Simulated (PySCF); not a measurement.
# C2H3BrO (acetyl bromide) at PBE0/6-31G(d) (spherical functions)

What is the energy change on altering one bond length of C2H3BrO (acetyl bromide) at PBE0/6-31G* (spherical functions)? 

The results are computed with PySCF 2.14.0.

1 further run of the same task is left out (set aside as unsound or not needed).

## (1) The structure to begin with

C2H3BrO has 7 atoms, charge 0, and is taken as a singlet. SMILES: `CC(=O)Br`. The coordinates come from a PBE0-D4/def2-TZVP relaxation.

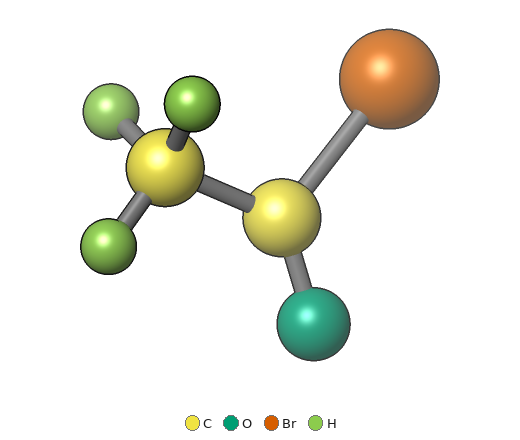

The structure, seen from a chosen angle (carbon yellow, oxygen teal, bromine orange, hydrogen green).

## (2) A single-point energy at PBE0/6-31G(d) (spherical functions)

mol.xyz reads:

```xyz
7
C2H3BrO
C      0.317220     0.588950     0.223620
C     -0.346220    -0.731400     0.032370
O     -0.609500    -1.539260     0.844740
Br    -0.791980    -1.052340    -1.866800
H      0.547050     0.728270     1.279450
H     -0.343270     1.379670    -0.135480
H      1.226720     0.626100    -0.377900
```

job.py reads:

```python
from pyscf import gto, dft

system = gto.M(
    atom='mol.xyz',
    max_memory=1860,
    basis='6-31g*',
    spin=0,
    charge=0,
    verbose=4,
)

myscf = dft.RKS(system, xc='pbe0')
myscf.grids.level = 5
myscf.conv_tol = 1e-10
myscf.kernel()
if not myscf.converged:
    myscf = myscf.newton().run(myscf.mo_coeff, myscf.mo_occ)

e_tot = myscf.e_tot
print('E = %.10f Eh' % e_tot)
```

The run is started by

```sh
$ OMP_NUM_THREADS=1 python job.py
```

Standard output:

```text
PySCF version 2.14.0

[INPUT] num. atoms = 7
[INPUT] num. electrons = 58
[INPUT] charge = 0
[INPUT] spin (= nelec alpha-beta = 2S) = 0
[INPUT] symmetry False subgroup None
[INPUT] Mole.unit = angstrom
[INPUT] Symbol           X                Y                Z      unit          X                Y                Z       unit  Magmom
[INPUT]  1 C      0.317220000000   0.588950000000   0.223620000000 AA    0.599458921235   1.112954201063   0.422580555975 Bohr   0.0
[INPUT]  2 C     -0.346220000000  -0.731400000000   0.032370000000 AA   -0.654260978847  -1.382145687507   0.061170434652 Bohr   0.0
[INPUT]  3 O     -0.609500000000  -1.539260000000   0.844740000000 AA   -1.151788072922  -2.908779834498   1.596327246465 Bohr   0.0
[INPUT]  4 Br    -0.791980000000  -1.052340000000  -1.866800000000 AA   -1.496625296133  -1.988634389925  -3.527740729338 Bohr   0.0
[INPUT]  5 H      0.547050000000   0.728270000000   1.279450000000 AA    1.033774676443   1.376230844737   2.417810090075 Bohr   0.0
[INPUT]  6 H     -0.343270000000   1.379670000000  -0.135480000000 AA   -0.648686286779   2.607198442279  -0.256020095356 Bohr   0.0
[INPUT]  7 H      1.226720000000   0.626100000000  -0.377900000000 AA    2.318164831526   1.183157526590  -0.714127502473 Bohr   0.0

nuclear repulsion = 229.004579666828
number of shells = 36
number of NR pGTOs = 188
number of NR cGTOs = 80
basis = 6-31g*
ecp = {}

******** <class 'pyscf.dft.rks.RKS'> ********
method = RKS
initial guess = minao
damping factor = 0
level_shift factor = 0
DIIS = <class 'pyscf.scf.diis.CDIIS'>
diis_start_cycle = 1
diis_space = 8
diis_damp = 0
SCF conv_tol = 1e-10
SCF conv_tol_grad = None
SCF max_cycles = 50
direct_scf = True
direct_scf_tol = 1e-13
XC library pyscf.dft.libxc version 7.0.0
    S. Lehtola, C. Steigemann, M. J.T. Oliveira, and M. A.L. Marques.,  SoftwareX 7, 1–5 (2018)
XC functionals = pbe0
radial grids:
    Treutler-Ahlrichs [JCP 102, 346 (1995); DOI:10.1063/1.469408] (M4) radial grids

becke partition: Becke, JCP 88, 2547 (1988); DOI:10.1063/1.454033
pruning grids: <function nwchem_prune>
grids dens level: 5
symmetrized grids: False
atomic radii adjust function: <function treutler_atomic_radii_adjust>
small_rho_cutoff = 0
Set gradient conv threshold to 1e-05
Initial guess from minao.
tot grids = 244296
init E= -2725.96061189376
  HOMO = -0.335016689651058  LUMO = -0.0819402891127305  gap/eV = 6.88656
cycle= 1 E= -2726.49640170425  delta_E= -0.536  |g|= 0.775  |ddm|= 2.59
  HOMO = -0.20656192781029  LUMO = -0.0255718127770601  gap/eV = 4.92499
cycle= 2 E= -2725.96467771108  delta_E= 0.532  |g|= 1.82  |ddm|=  1.7
  HOMO = -0.276920750832335  LUMO = -0.0428282873579917  gap/eV = 6.36998
cycle= 3 E= -2726.61491709454  delta_E= -0.65  |g|= 0.145  |ddm|= 1.34
  HOMO = -0.296428356448859  LUMO = -0.0267228157809098  gap/eV = 7.33906
cycle= 4 E= -2726.6198582526  delta_E= -0.00494  |g|= 0.0832  |ddm|=  0.3
  HOMO = -0.300017546142284  LUMO = -0.0366108970082237  gap/eV = 7.16766
cycle= 5 E= -2726.62145021343  delta_E= -0.00159  |g|= 0.0163  |ddm|= 0.0974
  HOMO = -0.298393858858581  LUMO = -0.0333089455040279  gap/eV = 7.21333
cycle= 6 E= -2726.62150867753  delta_E= -5.85e-05  |g|= 0.00537  |ddm|= 0.0184
  HOMO = -0.298279938306686  LUMO = -0.0337494241514502  gap/eV = 7.19824
cycle= 7 E= -2726.62151701427  delta_E= -8.34e-06  |g|= 0.00104  |ddm|= 0.00785
  HOMO = -0.298500753394316  LUMO = -0.0338307447132182  gap/eV = 7.20204
cycle= 8 E= -2726.62151729435  delta_E= -2.8e-07  |g|= 0.000393  |ddm|= 0.00176
  HOMO = -0.298459336311707  LUMO = -0.0337875939792625  gap/eV = 7.20208
cycle= 9 E= -2726.62151732603  delta_E= -3.17e-08  |g|= 5.28e-05  |ddm|= 0.000453
  HOMO = -0.298464081796332  LUMO = -0.033790115345977  gap/eV = 7.20215
cycle= 10 E= -2726.62151732692  delta_E= -8.89e-10  |g|= 7.03e-06  |ddm|= 0.000105
  HOMO = -0.298463836433078  LUMO = -0.0337883443706763  gap/eV = 7.20219
cycle= 11 E= -2726.62151732692  delta_E= -1.82e-12  |g|= 2.88e-06  |ddm|= 1.41e-05
  HOMO = -0.298464217807254  LUMO = -0.0337887382832598  gap/eV = 7.20219
Extra cycle  E= -2726.62151732693  delta_E= -1e-11  |g|= 5.94e-06  |ddm|= 7.06e-06
converged SCF energy = -2726.62151732693
E = -2726.6215173269 Eh
```

Run time: 24 s. Hardware: 1 thread of Intel Xeon at 2.70GHz, shared host; peak memory 0.42 GiB.

## (3) The distorted shape

run.py reads:

```python
from pyscf import gto, dft

mol = gto.M(
    atom=[
    ('C', (0.515371, 0.351729, 0.331352)),
    ('C', (-0.148069, -0.968621, 0.140102)),
    ('O', (-0.411349, -1.776481, 0.952472)),
    ('Br', (-0.593829, -1.289561, -1.759068)),
    ('H', (0.745201, 0.491049, 1.387182)),
    ('H', (-0.343270, 1.379670, -0.135480)),
    ('H', (1.424871, 0.388879, -0.270168)),
],
    spin=0,
    max_memory=1860,
    verbose=3,
    basis='6-31g*',
)

calc0 = dft.RKS(mol)
calc0.xc = 'pbe0'
calc0.conv_tol = 1e-10
calc0.grids.level = 5
calc0.kernel()
if not calc0.converged:
    calc0 = calc0.newton().run(calc0.mo_coeff, calc0.mo_occ)

energy = calc0.e_tot
print('Final energy', energy)
```

The run is started by

```sh
$ OMP_NUM_THREADS=1 python run.py
```

Standard output:

```text
converged SCF energy = -2726.58370322734
Final energy -2726.5837032273394
```

Run time: 24 s. Hardware: 1 thread of Intel Xeon at 2.70GHz, shared host; peak memory 0.42 GiB.

## (4) Summary of results

Level: PBE0/6-31G* (spherical functions).

```
                                                         quantity           value
                                        first shape: total energy  -2726.62152 Eh
                                       first shape: dipole moment          2.88 D
                                         first shape: HOMO energy        -8.12 eV
                                         first shape: LUMO energy        -0.92 eV
                                       first shape: HOMO–LUMO gap         7.20 eV
                                    distorted shape: total energy  -2726.58370 Eh
                                   distorted shape: dipole moment          2.87 D
                                     distorted shape: HOMO energy        -8.10 eV
                                     distorted shape: LUMO energy        -1.26 eV
                                   distorted shape: HOMO–LUMO gap         6.85 eV
energy change with the C1–H6 bond stretched from 1.091 to 1.418 Å        1.029 eV
```

What this shows: With the C1–H6 bond stretched from 1.091 to 1.418 Å the energy rises by 1.03 eV (99 kJ/mol). The first shape isn't relaxed at this level, so the change isn't measured from a minimum.
